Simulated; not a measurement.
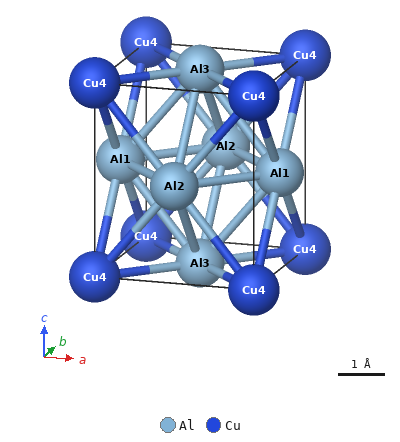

The structure (ball-and-stick view of the cell of the calculation, seen slightly off an axis; atoms are numbered from 1 in the order of the input).

# Single-point calculation, with input and output: Al3Cu

Al3Cu (P4/mmm, 4 atoms in the cell), computed with DFT LDA, scalar-relativistic, plane waves, PAW, PAW set soft_1, no spin polarisation.

The structure derives from a Materials Project entry. Figures and captions count atoms from 1; the log counts them from 0 in places.

**Input**
```yaml
crystal:
  lattice:
    - [3.659961333, 0.0, 0.0]
    - [0.0, 3.659961333, 0.0]
    - [0.0, 0.0, 4.3904896151]
  atoms:
    - { symbol: Al, position: [0.0, 0.5, 0.5] }
    - { symbol: Al, position: [0.5, 0.0, 0.5] }
    - { symbol: Al, position: [0.5, 0.5, 0.0] }
    - { symbol: Cu, position: [0.0, 0.0, 0.0] }
basis:
  ecutwfc: 520.0
kpoints:
  mp_grid: { grid: [12, 12, 12] }
hamiltonian:
  xc: lda
  pseudopotentials: { kind: paw, paw: { folder: soft_1 } }
scf:
  occupations: { method: gaussian, width: 0.15 }
output:
  forces: true
  stress: true
  eigenvalues: true
  write_density: true
  write_potential: true
  elf: true
  volumetric_format: npy
```

Run on 2 threads of Arm Neoverse N1, 98 GiB of memory available, shared host.

Run as:
```bash
dft run input.yaml --threads 2 --pin off --max-ram 4096MiB --backend cpu --events-out ev --progress --plain --runs-dir out
```

**What the program printed**
```
Warning: [file] the record states the generating functional pbe (its physics header spells it `PBE`), which answers neither for hamiltonian.xc's functional nor for the lda family's — results may be inconsistent (PPs are generated against a specific XC)
Warning: [file] the record states the generating functional pbe (its physics header spells it `PBE`), which answers neither for hamiltonian.xc's functional nor for the lda family's — results may be inconsistent (PPs are generated against a specific XC)
Engine: dft, aarch64-unknown-linux-gnu
Pseudopotentials: kind: paw
Pseudopotential: Al, paw, valence charge 3, recommended cutoff 420 eV (normal), [file]
Pseudopotential: Cu, paw, valence charge 19, recommended cutoff 420 eV (normal), [file]
Functional definition: SPW92
  exchange = slater_x
  correlation = pw_c
Crystal: 4 atoms, lattice volume = 58.812 Å³
Basis set: ecut = 520 eV, 1585 PW (Γ)
Bands: 18, of which v1, the nominal top of the filled ones, is band 14 counted from 1 (13 counted from 0)
Symmetry: 16 space group operations
Space group: P4/mmm (ITA 123), of the structure as read, at distance tolerance 3.9e-5 Å
k-points: 196 of 1728
Non-local potential: Al, projectors of the file, l = 0: 2, l = 1: 2, l = 2: 1
Non-local potential: Cu, projectors of the file, l = 0: 3, l = 1: 2, l = 2: 3, l = 3: 1
PAW form: soft (Blöchl's): semilocal exchange-correlation on the pseudo side does not see the compensation charge
PAW frozen core: Al, regenerated for the run's functional, and the local potential with it (the file was generated under x = pbe(κ = 0.804, μ = 0.2195149727645171), c = pbe(β = 0.06672455060314922))
PAW frozen core: Cu, regenerated for the run's functional, and the local potential with it (the file was generated under x = pbe(κ = 0.804, μ = 0.2195149727645171), c = pbe(β = 0.06672455060314922))
PAW one-centre angular grid: Al, 110 points (default); XC on 64 Gauss nodes
PAW one-centre angular grid: Cu, 590 points (default); XC on 64 Gauss nodes
Initial density: superposition of atomic densities (chi_scale 0.1, normalization cell, long waves kept (reshape's long-wave potential 0.00 eV rms))
Initial wavefunctions: pseudopotential atomic-orbital guess
Functional: x = slater, c = lda
SCF iter   1: F=—  HF=-8099.239065 eV  |F-HF|=—  |Δ(HF+E_count)|=         —  Δρ=4.06e-1  dr2=7.57e1  ethr=3.10e-3  ⟨swp⟩=5.7  Hψ=18002  notcnv=0
preconditioner: auto → Kerker (q_TF=auto, 2.411 Å⁻¹)  [metal: Δε(μ)=0.006 eV  Ē_g=5.683 eV  σ=0.150 eV  W_gap=0.02  n_scr=14 (ndim 8)  ℏωp=21.7 eV  f_vac=0.000  D(μ)=3.81/eV (n_scr^D=36)]
SCF iter   2: F=—  HF=-8095.621665 eV  |F-HF|=—  |Δ(HF+E_count)|=    3.62e0  Δρ=1.73e-1  dr2=1.59e1  ethr=3.10e-3  ⟨swp⟩=2.0  Hψ=8443  notcnv=0
SCF iter   3: F=—  HF=-8094.479676 eV  |F-HF|=—  |Δ(HF+E_count)|=    1.14e0  Δρ=7.22e-2  dr2=3.21e0  ethr=3.10e-3  ⟨swp⟩=2.4  Hψ=6588  notcnv=0  defer=17
SCF iter   4: F=—  HF=-8094.179431 eV  |F-HF|=—  |Δ(HF+E_count)|=   3.00e-1  Δρ=2.92e-2  dr2=5.75e-1  ethr=3.10e-3  ⟨swp⟩=2.0  Hψ=5586  notcnv=0  defer=27
SCF iter   5: F=—  HF=-8094.093314 eV  |F-HF|=—  |Δ(HF+E_count)|=   8.61e-2  Δρ=8.49e-3  dr2=3.71e-2  ethr=2.05e-3  ⟨swp⟩=2.2  Hψ=5427  notcnv=0  defer=31
SCF iter   6: F=—  HF=-8094.091093 eV  |F-HF|=—  |Δ(HF+E_count)|=   2.22e-3  Δρ=3.28e-3  dr2=5.57e-3  ethr=1.32e-4  ⟨swp⟩=1.0  Hψ=4437  notcnv=0  defer=31
SCF iter   7: F=—  HF=-8094.090271 eV  |F-HF|=—  |Δ(HF+E_count)|=   8.22e-4  Δρ=1.45e-3  dr2=8.16e-4  ethr=1.99e-5  ⟨swp⟩=2.2  Hψ=5209  notcnv=0  defer=31
SCF iter   8: F=—  HF=-8094.090276 eV  |F-HF|=—  |Δ(HF+E_count)|=   5.85e-6  Δρ=7.88e-4  dr2=2.78e-4  ethr=2.92e-6  ⟨swp⟩=1.0  Hψ=3493  notcnv=0  defer=31
SCF iter   9: F=—  HF=-8094.090246 eV  |F-HF|=—  |Δ(HF+E_count)|=   3.01e-5  Δρ=2.63e-4  dr2=3.43e-5  ethr=9.93e-7  ⟨swp⟩=1.0  Hψ=3496  notcnv=0  defer=31
SCF iter  10: F=—  HF=-8094.090237 eV  |F-HF|=—  |Δ(HF+E_count)|=   9.32e-6  Δρ=4.76e-5  dr2=1.07e-6  ethr=1.22e-7  ⟨swp⟩=1.6  Hψ=3968  notcnv=0  defer=31
SCF iter  11: F=-8094.090237 eV  HF=-8094.090237 eV  |F-HF|=3.23e-9  |Δ(HF+E_count)|=   1.31e-7  Δρ=2.45e-6  dr2=2.71e-9  ethr=3.57e-10  ⟨swp⟩=6.7  Hψ=21926  notcnv=0
the search or the solves at the SCF's close seem to have found levels that the self-consistency loop had missed (the run counts 1). By its estimate they hold under 1e-12 electrons; where the run keeps them, the occupations were computed again with them
SCF 1 converged in 11 iterations: F = -8094.090237 eV  dr2 = 2.71e-9
  greatest PAW one-centre occupation: 1.000 electrons in one spin orbital (limit 2), on the Cu atom at site 3 (counted from 0), in its partial waves of l = 0
```

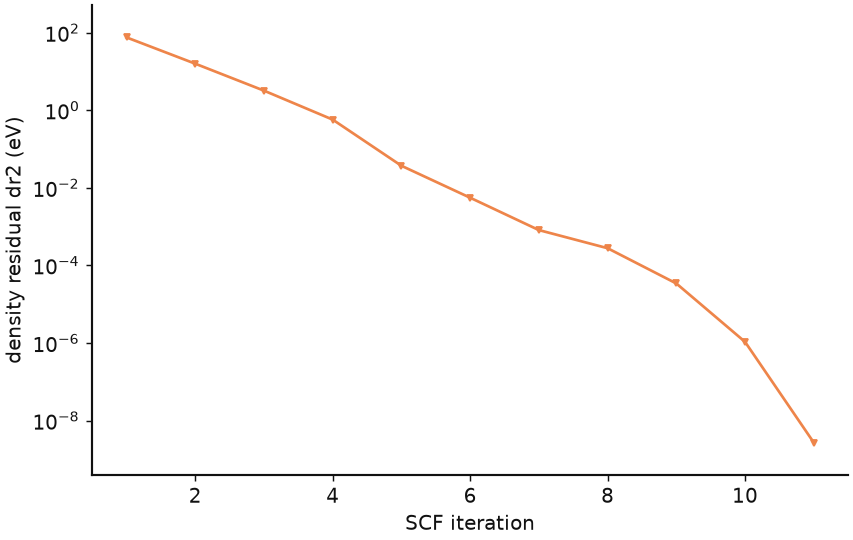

Convergence of the self-consistent field: density residual dr2 against the SCF iteration. The residual falls at every step.

```
SCF converged after 11 iterations
Free energy (F): -8094.090237 eV
Harris-Foulkes:  -8094.090237 eV  (|F-HF|=3.23e-9)
Internal energy: -8094.073445 eV  (E = F + TS)
E sigma→0 (E₀):  -8094.081841 eV
Entropy (-TS):   -0.016792 eV (-4.198 meV/atom)
Fermi energy:    9.891987 eV
--- Per-component energies (eV) ---
  E_band       = -452.504266
  E_kinetic    = 333.327208
  E_local      = -6504.571119  (includes V_loc(G=0)·N_el)
  E_nonlocal   = 925.066178
  E_hartree    = 2863.655393
  E_xc         = -182.343441
  E_vxc        = -179.339029  (∫ρ·V_xc dr)
  E_paw        = -3081.376414  (= ΣΔE_a)
  E_vpaw       = -754.294634  (= ΣTr[D̂ρ^β])
  E_aug_tail   = 0.000322  (compensation charges beyond the density's cutoff)
  E_ewald      = -2448.448382
  E_core_change = 0.616811  (= ΣΔE_core)
  E_smearing   = -0.016792  (= −TS)
  E_closure    = -0.000000  (closes the sum)
  Σ components = -8094.090237   (vs F -8094.090237, Δ=0.00e0)
--- Forces (eV/Å), atoms counted from 1 ---
  atom   1  Al     0.00000000     0.00000000     0.00000000
  atom   2  Al     0.00000000    -0.00000000    -0.00000000
  atom   3  Al    -0.00000000    -0.00000000    -0.00000000
  atom   4  Cu    -0.00000000     0.00000000     0.00000000
  max |Σ_I F_I| component: 3.45e-31 eV/Å
--- Stress (GPa, compression-positive) ---
        5.356348       0.000000       0.000000
        0.000000       5.356348      -0.000000
        0.000000      -0.000000     -10.788089
  P = ⅓ Tr σ = -0.0251 GPa (-0.251 kbar)
--- Band table (eV; the first three rows and the last of 196) ---
  k-point 0: bands = ["-102.6298", "-60.4634", "-60.4634", "-60.3953", "-1.3032", "5.0661", "5.7097", "5.9744", "6.2344", "6.3347", "6.3347", "8.0936", "8.5970", "8.5970", "10.8645", "11.7600", "15.4524", "15.4524"]
  k-point 1: bands = ["-102.6298", "-60.4634", "-60.4634", "-60.3953", "-1.2502", "4.6291", "5.7155", "6.0532", "6.2350", "6.3183", "6.3183", "8.5545", "8.6655", "8.6655", "10.8841", "11.7938", "14.8227", "14.8227"]
  k-point 2: bands = ["-102.6298", "-60.4634", "-60.4634", "-60.3954", "-1.0917", "3.7994", "5.7313", "6.1352", "6.2368", "6.2761", "6.2761", "8.8640", "8.8640", "9.6058", "10.9431", "11.8962", "13.8866", "13.8866"]
  k-point 195: bands = ["-102.6298", "-60.4638", "-60.4638", "-60.3953", "4.4395", "4.7738", "4.7738", "5.0768", "5.7926", "6.1827", "6.1827", "6.4118", "6.5770", "7.6180", "7.8881", "7.8881", "8.3645", "19.2180"]
```

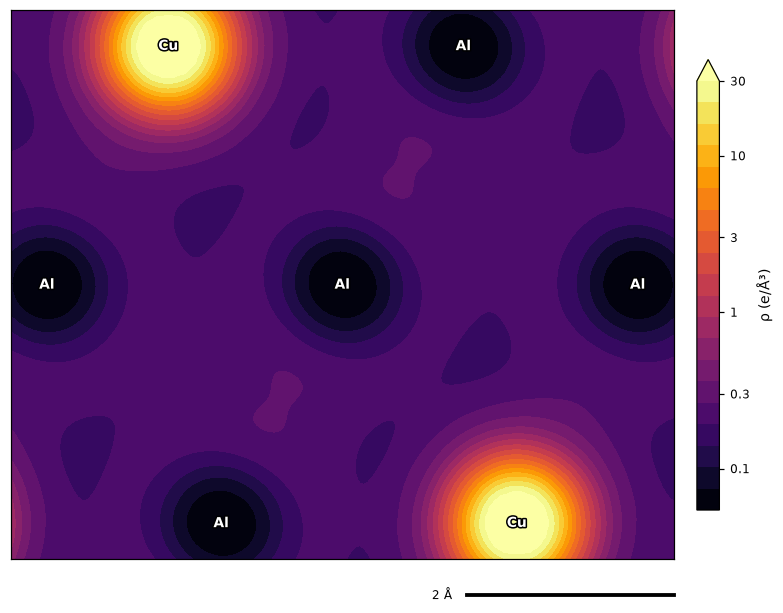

Valence charge density (pseudo) on the (111) plane of the conventional cell. Al–Al (2.59 Å): ρ at the midpoint is about 0.27 e/Å³. Al–Cu (2.59 Å): ρ at the midpoint is about 0.26 e/Å³. Al–Al (2.86 Å): the density is about 0.2 e/Å³ at the midpoint. Al–Cu (2.86 Å): ρ is about 0.2 e/Å³ halfway. Away from the nuclei the density in this plane falls to 0.18 e/Å³ at its lowest. The fields are those of the smooth PAW valence density.

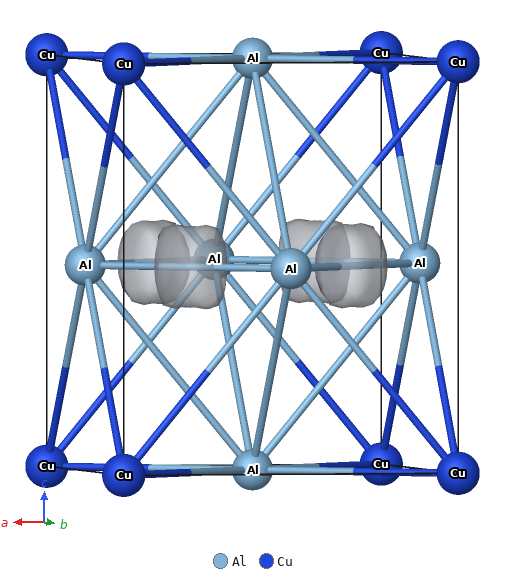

Isosurface of the electron localisation function at 0.7 (grey), seen at an oblique angle. Core shells and regions of very low density are left out. Sticks mark near contacts. The outline is the cell set on symmetry axes. Values along the shortest contacts: Al–Cu (2.59 Å): the ELF peaks at about 0.65 between the atoms.

**Results in brief**

| quantity | value |
| --- | --- |
| outcome | converged |
| space group (tolerance 0.01 Å) | P4/mmm (123) |
| electrons treated | 28 |
| free energy | −8094.0902 eV |
| Fermi energy | 9.892 eV |
| gap on the k-point mesh | none (metallic) |
| pressure | −0.03 GPa |
| largest force (length of the vector) | under 0.001 eV/Å |
| wall time | 22 s (CPU time 44 s) |
| peak memory | 0.49 GiB |

**Remarks**

The program warns: the PAW datasets were made with another functional.
